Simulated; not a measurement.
# How the atoms sit in Sb₂O₃

Senarmontite (Sb₂O₃) in the cubic space group Fd3̄m, with a = 11.059 Å. Cell and atoms were relaxed with PBEsol.

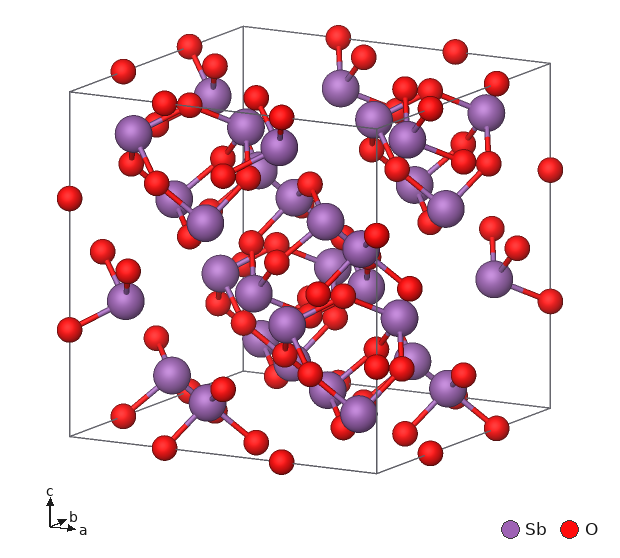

The frame is the conventional cell.

**How many O atoms surround each Sb, and how far away?** Three O, 2.00 Å away.

**And seen from O: to which atoms is it bound?** To two Sb.

**Which formula do these two numbers give?** Each Sb has 3 bonds to O and each O has 2 to Sb, so there are 3/2 O for each Sb: Sb₂O₃.

Measured cost: 81 s on 4 threads of Intel Xeon at 2.50GHz (Skylake/Cascade Lake), shared host (cell relaxation, PBEsol, Sb2O3, 20 atoms, k-mesh 4×4×4, cutoff 420 eV).
